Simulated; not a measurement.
# The vacancy V_N in AlN (F-43m) at charge +3, part 2 of 2

Aim: the structure, spin and electronic states of V_N in AlN (F-43m) with charge +3. The model is a cell of 64 host atoms with 1 N taken out.

Plane-wave PAW DFT, r2SCAN; relaxation and single points of a defect supercell at fixed charge in a uniform background.

So far: Set-up; Geometry, r2SCAN.

## 2. Geometry, r2SCAN (continued)

Level of this step: plane-wave PAW DFT, r2SCAN; relaxation of all atoms of a defect supercell at fixed charge in a uniform background; PAW set soft_1.

Relaxation path:

```csv
step,energy less that of the first step (eV),largest force component (eV/Å)
1,0.0000,2.9141
2,-2.1527,1.3405
3,-2.8038,0.2493
4,-2.8203,0.1354
5,-2.8272,0.0979
6,-2.8289,0.0137
7,-2.8289,0.0137
8,-2.8289,0.0038
9,-2.8289,0.0013
```

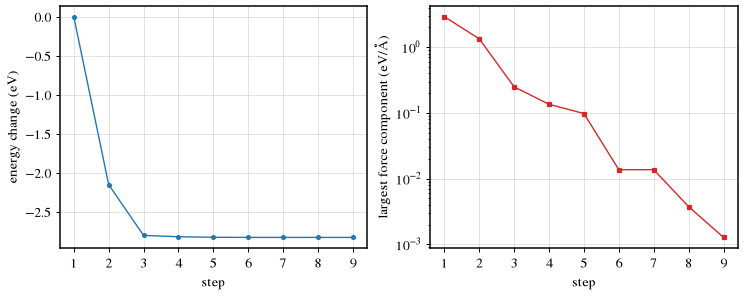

Energy and largest force along the relaxation.

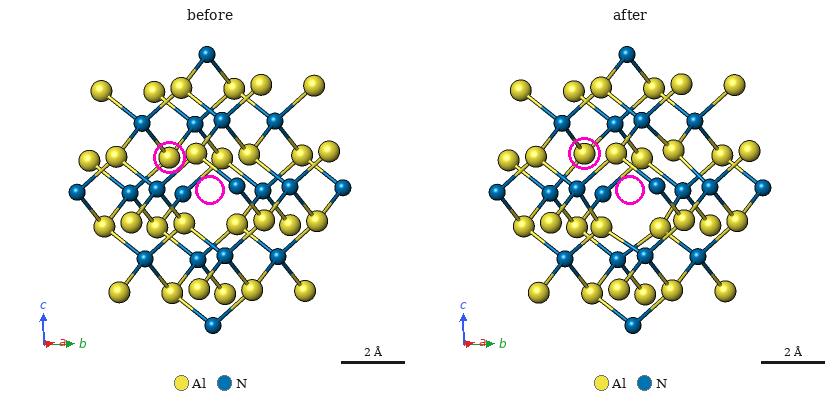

Before and after: the atoms that start within 5 Å of the centre. Al11, which moves most, is ringed if it is among them. A ring with no atom in it marks the empty centre.

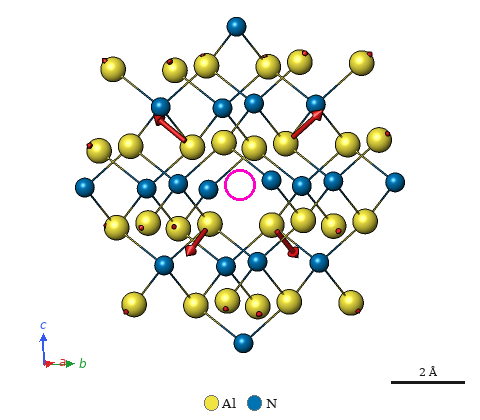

Displacements in the relaxation from the typed sites near the centre, exaggerated, the mean shift taken out; the longest in the cell stands for 0.22 Å. A ring marks the centre wherever it is empty.

The atoms that moved most (Å, from the sites as typed, ahead of the random displacement, the mean shift of all atoms taken out):

```csv
atom,dx,dy,dz,length
Al11,-0.126,0.131,0.126,0.221
Al56,0.126,0.126,-0.126,0.217
Al33,0.126,-0.125,0.121,0.215
Al18,-0.121,-0.125,-0.126,0.215
Al8,-0.018,0.012,0.018,0.028
Al10,-0.007,0.018,0.016,0.025
Al9,-0.016,0.018,0.007,0.025
Al58,0.015,0.017,-0.008,0.024
```

The largest force component ends at 0.0013 eV/Å, within the tolerance of 0.02 eV/Å. The energy fell by 2.83 eV, counted from the randomly displaced start.

The atoms nearest to the centre after the run:

```csv
atom,distance (Å)
Al18,2.100
Al33,2.108
Al56,2.111
Al11,2.118
N20,3.083
N22,3.084
N6,3.084
N52,3.089
N37,3.089
N7,3.089
N30,3.089
N5,3.091
N13,3.093
N36,3.093
N45,3.094
N14,3.098
```

## 3. Single point

The relaxed structure is kept and the sampling changed to a 2×2×2 shifted mesh. This run also reports how far each state near the gap is spread, and the spin density at the nuclei.

The sampling is now a 2×2×2 shifted mesh.

Contents of qp3_M2.point/input.yaml:

```yaml
crystal:
  checkpoint: "../qp3_M2.relax.run"
  host: checkpoint
total_charge: 3
basis:
  ecutwfc: 500
  xc_grid: 2
hamiltonian:
  xc: r2scan
  pseudopotentials: { kind: paw, paw: { folder: soft_1 } }
kpoints:
  mp_grid: { grid: [2, 2, 2], shift: [0.5, 0.5, 0.5] }
magnetization:
  spin_polarized: true
  initial_magnetization: 2
  spin_locking: { lock_magnetization: hard }
scf:
  occupations: { method: fermi_dirac, width: 0.01 }
  max_iter: 80
output:
  forces: true
  eigenvalues: true
  charged_corrections:
    epsilon: 4.64
    static_epsilon: 8.51
    defect_position: [0.375, 0.375, 0.375]
  eigenstates: { localisation: true }
  populations: true
  efg: {}
checkpoint:
  read: "../qp3_M2.relax.run"
  write: "../qp3_M2.point.run"
  compress: false
  write_wavefunctions: false
  write_every: 100000
```

The run is started by

```console
$ dft run input.yaml --threads 4 --pin off --max-ram 7536MiB --backend cpu --events-out ev --progress --plain --runs-dir out
```

Numbers of over 12 decimals in the logs are rounded to 6 here.

The log of the run:

```text
[...]
Warning: the atoms were moved onto the symmetric positions of the space group found under crystal.symmetry.tolerance 1.0e-5 (fractional; [...]
[...]
Warning: checkpoint.read: the run can stay near the saved state's solution: 60 site(s) moved relative to the saved geometry (max |Δs| = 3.776e-6 fractional); [...]
crystal.checkpoint: the structure is that of <dir>, a `relax` run, at its step 9: its result, under r2scan at a charge of 3 e; 63 atoms read, 0 with a starting moment; crystal.structure_sha256 for this input is
[...]
Crystal: 63 atoms, lattice volume = 667.380 Å³
Basis set: ecut = 500 eV, 16879 PW (Γ), exchange–correlation on 128×128×128 points (8 copies of the dense FFT grid, shifted against one another)
Bands: 188, of which v1, the nominal top of the filled ones, is band 124 counted from 1 (123 counted from 0)
Symmetry: 2 space group operations
[...]
k-points: 3 of 8 (time reversal used)
[...]
Starting moments: Σ|m| = 2 μB on 63 of 63 sites; this step starts from the density that it was given
[...]
SCF iter  11: F=-29343.612038 eV  HF=-29343.612038 eV  |F-HF|=6.58e-9  |Δ(HF+E_count)|=   1.40e-8  Δρ=8.57e-7 (↑8.13e-7 ↓8.57e-7)  dr2=1.05e-8  dr2_τ=1.27e-10  dr2_m=2.41e-10  M=2.000 μB ∫|m|=2.165 μB  ethr=1.26e-11  ⟨swp⟩=2.0  Hψ=1897  notcnv=0
SCF 1 converged in 11 iterations: F = -29343.612038 eV  dr2 = 1.05e-8
[...]
this state was not tested for a lower state beside it, because the mixer in use, unlike msr1, does not test its closes by its own steps (another_mixer; see scf.mixing.algorithm and scf.lower_state_search)
SCF converged after 11 iterations
Magnetization: 2.0000 μB (125.0000 up, 123.0000 down)
Absolute magnetization: 2.1698 μB (∫|ρ↑−ρ↓|, with the PAW one-centre terms)
[...]
Per-site moments (μB) at R_I (Å): [(0.000320613, 0.778443), (0.000225381, 0.776379), (0.000225381, 0.776379), [... 60 left out ...]
Free energy (F): -29343.612038 eV
[...]
Internal energy: -29343.603437 eV  (E = F + TS)
E sigma→0 (E₀):  -29343.607737 eV
Entropy (-TS):   -0.008601 eV (-0.137 meV/atom)
Fermi energy:    6.819636 (↑ 9.085353, ↓ 6.454961) eV
[...]
--- Forces (eV/Å), atoms counted from 1 ---
  atom   1  Al    -0.00529710    -0.00369589     0.00529710
  atom   2  Al     0.06078490    -0.03043644    -0.01329059
  [... 3 atoms left out ...]
  atom   6  N     -0.00654156     0.01824266    -0.01511738
  atom   7  N      0.01511738     0.01824266     0.00654156
  [... 3 atoms left out ...]
  atom  11  Al    -0.04254503    -0.08399314     0.04254503
  [... 6 atoms left out ...]
  atom  18  Al    -0.04843591    -0.01505218     0.05446948
  [... 1 atom left out ...]
  atom  20  N      0.00621740     0.00114459     0.01760735
  [... 1 atom left out ...]
  atom  22  N      0.00920388    -0.00052810    -0.00493398
  [... 10 atoms left out ...]
  atom  33  Al    -0.05446948    -0.01505218     0.04843591
  [... 3 atoms left out ...]
  atom  37  N      0.00493398    -0.00052810    -0.00920388
  [... 14 atoms left out ...]
  atom  52  N     -0.01605022     0.01571074     0.01605022
  [... 3 atoms left out ...]
  atom  56  Al     0.00860762    -0.03763141    -0.00860762
  [... 7 atoms left out ...]
  max |Σ_I F_I| component: 1.28e-2 eV/Å
--- PAW observables at the nuclei: V_zz in 10²¹ V/m², potentials from the cell's mean, atoms counted from 1 ---
  [... 10 lines on atoms farther from the defect left out ...]
  atom   6  N  V_zz =    +0.725824   η = 0.6434   by run symmetry: allowed
            electrostatic potential = -516.155693 V   contact ρ = 1411.321238 e/Å³   contact ρ_s (e/Å³): all electrons +0.080189, valence +0.143702
  atom   7  N  V_zz =    +0.725824   η = 0.6434   by run symmetry: allowed
[...]
atom  11  Al V_zz =    +7.747146   η = 0.0155   by run symmetry: allowed
[...]
atom  18  Al V_zz =    +7.648464   η = 0.0071   by run symmetry: allowed
[...]
atom  20  N  V_zz =    +0.742477   η = 0.6734   by run symmetry: allowed
[...]
atom  22  N  V_zz =    +0.875812   η = 0.6659   by run symmetry: allowed
[...]
atom  33  Al V_zz =    +7.648464   η = 0.0071   by run symmetry: allowed
[...]
atom  37  N  V_zz =    +0.875812   η = 0.6659   by run symmetry: allowed
[...]
atom  52  N  V_zz =    +0.876278   η = 0.7106   by run symmetry: allowed
[...]
atom  56  Al V_zz =    +7.677745   η = 0.0156   by run symmetry: allowed
[...]
--- Charged-cell corrections in eV (Makov–Payne, q = +3.000 e, ε = 4.640 of the electrons, 8.510 with the ions) ---
[...]
E_corr1          = +4.534125  (monopole, q²α_M/2εL)
  F Makov-Payne    = n/a  (the rows are of the electrons' constant alone; dft place-levels tells what screens the charge)
[...]
--- Band table (eV; the first three rows and the last of 6) ---
[...]
[... further k-points left out ...]
--- Löwdin populations: 63 sites ---
  site symbol       q [e]    m [muB]
     0     Al      1.8599    -0.0053
     1     Al      1.8532    -0.0069
  [... 3 atoms left out ...]
     5      N      6.0063     0.0593
     6      N      6.0063     0.0593
  [... 3 atoms left out ...]
    10     Al      1.9260     0.1504
  [... 6 atoms left out ...]
    17     Al      1.9291     0.1529
  [... 1 atom left out ...]
    19      N      6.0091     0.0557
  [... 1 atom left out ...]
    21      N      6.0140     0.0446
  [... 10 atoms left out ...]
    32     Al      1.9291     0.1529
  [... 3 atoms left out ...]
    36      N      6.0140     0.0446
  [... 14 atoms left out ...]
    51      N      6.0121     0.0466
  [... 3 atoms left out ...]
    55     Al      1.9298     0.1518
  [... 7 atoms left out ...]
  spilling = 0.007786 (of n_electrons = 248.000000)
```

Elapsed: 94 s, on 4 threads of Arm Neoverse V2, shared host; peak memory 3.4 GiB; 6.2 min of CPU time.

The column dr2 measures how far the density is from self-consistency, as an energy; F and HF (Harris–Foulkes) agree once it is small.

Under r2SCAN at a 2×2×2 shifted mesh the largest force component on this structure is 0.09 eV/Å.

From eigenstates.tsv, first k-point; energies on the run's zero. The participation number counts the atoms that a state is spread over, of 63; bands count from 0.

```csv
spin,band,energy (eV),occupation,participation,largest share on,share
down,117,6.085,1.00,34.9,N61,0.06
down,118,6.109,1.00,31.9,N60,0.06
down,119,6.318,1.00,26.6,N63,0.10
down,120,6.352,1.00,25.3,N63,0.11
down,121,6.356,1.00,33.7,N29,0.05
down,122,6.444,0.75,36.8,N23,0.04
down,123,6.486,0.04,35.9,N63,0.04
down,124,8.683,0.00,10.8,Al18,0.15
down,125,11.211,0.00,42.4,Al56,0.08
down,126,11.393,0.00,48.8,Al18,0.05
down,127,11.397,0.00,48.2,Al11,0.06
up,119,6.255,1.00,25.0,N63,0.12
up,120,6.256,1.00,25.6,N63,0.11
up,121,6.275,1.00,33.8,N53,0.05
up,122,6.381,1.00,36.5,N55,0.04
up,123,6.386,1.00,36.5,N23,0.04
up,124,7.184,1.00,13.5,Al18,0.13
up,125,10.993,0.00,17.2,Al56,0.19
up,126,11.178,0.00,18.3,Al11,0.17
up,127,11.182,0.00,18.8,Al18,0.14
up,128,11.403,0.00,38.0,Al56,0.09
up,129,11.713,0.00,39.8,Al11,0.09
```

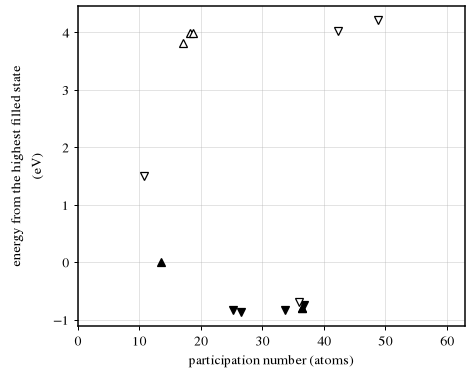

States next to the filling edge at the first k-point: energy against spread. Filled marks are occupied, open marks empty; triangles up and down are the spins.

Valence electrons by atom (Löwdin), nearest atoms first, with the excess over far atoms of the same element, which can also hold differences between inequivalent host sites (the log counts sites from 0):

```csv
atom,distance from the centre (Å),electrons,excess
Al18,2.10,1.929,0.068
Al33,2.11,1.929,0.068
Al56,2.11,1.930,0.069
Al11,2.12,1.926,0.065
N20,3.08,6.009,-0.003
N22,3.08,6.014,0.002
N6,3.08,6.006,-0.005
N52,3.09,6.012,0.000
```

The largest moments in the atoms' spheres: N7 0.04, N6 0.04, N45 0.04, N30 0.04, N36 0.04, N20 0.04 μB.

Contact couplings A = (2/3) μ0 ge μB gN μN ρs / (2S h), for each element's most abundant magnetic isotope:

```csv
atom,isotope,distance from the centre (Å),contact spin density (e/Å³),A (MHz)
Al18,27Al,2.10,0.124,10.7
Al33,27Al,2.11,0.124,10.7
Al11,27Al,2.12,0.122,10.6
Al56,27Al,2.11,0.115,10.0
Al4,27Al,3.63,-0.0587,-5.1
Al25,27Al,5.68,-0.0581,-5.0
Al42,27Al,5.69,-0.0581,-5.0
Al27,27Al,3.63,-0.0581,-5.0
Al43,27Al,3.64,-0.0581,-5.0
Al51,27Al,5.67,-0.0565,-4.9
```

From the caveats of place-levels on the r2SCAN run of this state at a 2×2×2 shifted mesh, each cut to its opening words:

- charge +3 (2 μB): it parts from the run at its places by a charge that spreads by about 2.3 Å along one vector (1.5 Å or more is wide), by its potential at epsilon 4.64, taken [...]
- charge +3 (2 μB): its alignment with the host at atomic sites is doubtful: the mean over the far sites moves by +0.0643 eV from their farther parts to their nearer, more than [...]
- charge +3 (2 μB): its moments are held at its close (magnetization.spin_locking), by a field of 0.365 eV a Bohr magneton, and its energy and levels are of the state that this [...]
- charge +3 (2 μB): flagged: stability check not made

## 4. What came out

```
charge                                                                 : +3
total moment                                                           : 2.00 μB, locked in the input
energy over the lowest state of this charge, uncorrected               : 1.31 eV
energy gained in the first finished relaxation of this state as set up : 2.83 eV, from the randomly displaced start
largest displacement from the ideal sites                              : 0.22 Å
atoms nearest to the centre                                            : Al 2.10, Al 2.11, Al 2.11, Al 2.12, N 3.08, N 3.08, N 3.08, N 3.09, N 3.09, N 3.09, N 3.09, N 3.09, N 3.09, N 3.09 Å
states at the filling edge                                             : filled in part
```

**Reading.** At charge +3 the cell relaxes by 2.83 eV from its start (a figure that depends in part on that start) in its first finished relaxation; after the last one (r2SCAN) atoms stand up to 0.22 Å from the ideal sites. place-levels (r2SCAN) holds charge +3 at 0 μB (lowest) and 2 μB (1.06 eV over the lowest), and puts (+3/+2) at 0.09 eV above the valence top, with a gap of 3.93 eV. Another run of this charge, with another spin or start, lies 1.31 eV lower under r2SCAN at a 2×2×2 shifted mesh, so this is not the ground state. The energy fell by 2.829 eV from the randomly displaced start; against the sites as typed, Al11 ends farthest off, by 0.22 Å, once the mean shift is taken out. Under r2SCAN at a 2×2×2 shifted mesh, some levels at the filling edge are filled in part, under a smearing of 0.01 eV. Under r2SCAN the spin or a carrier reads as spread out; as far as it is, those hyperfine couplings shrink as the cell grows and aren't those of a centre alone. Limits: the images are only 8.7 Å apart; r2SCAN makes the gap too small and tends to spread out bound carriers.

[Logs are printed without paths, hosts, clocks, repeated set-up lines and the standing remarks that a program may print on its own settings, such as how far it seeks lower states.]

[Hosts, paths, dates, database ids (printed as entryN), source tags and the programs' standing remarks are cut or masked in the printed files.]

[A defect's name tells the site on which it was built; relaxed atoms can leave that site.]

[For some hosts the program warned that the k-mesh of the response run may be too coarse for force constants and the static dielectric constant; such warnings are not shown here.]
